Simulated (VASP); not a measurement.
# GaS: zone-centre modes as displacements

GaS in the hexagonal space group P6₃/mmc, with a = 3.530 Å and c = 15.017 Å. Drawn are two of the zone-centre modes. The arrows give direction and relative size of each atom's displacement. Modes computed with PBEsol+D3(BJ) in VASP (9 × 9 × 2 k-points), at the computed lattice constants.

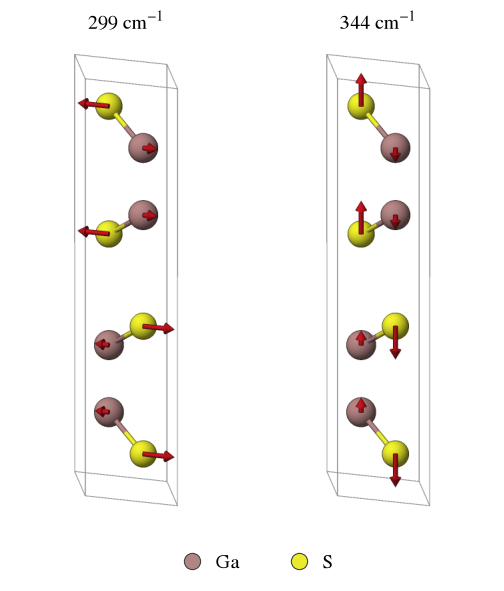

The mode at 299 cm⁻¹ is twofold, so the motion can also point elsewhere; in it S has 69 % of the kinetic energy. The mode at 344 cm⁻¹: S has 71 % of the kinetic energy.

The run (VASP, finite displacements, PBEsol+D3(BJ), GaS, 8 atoms, k-mesh 9×9×2, cutoff 450 eV) took 4.2 min on 8 MPI ranks of Intel Xeon Platinum 8259CL at 2.50GHz (Skylake/Cascade Lake), shared host.
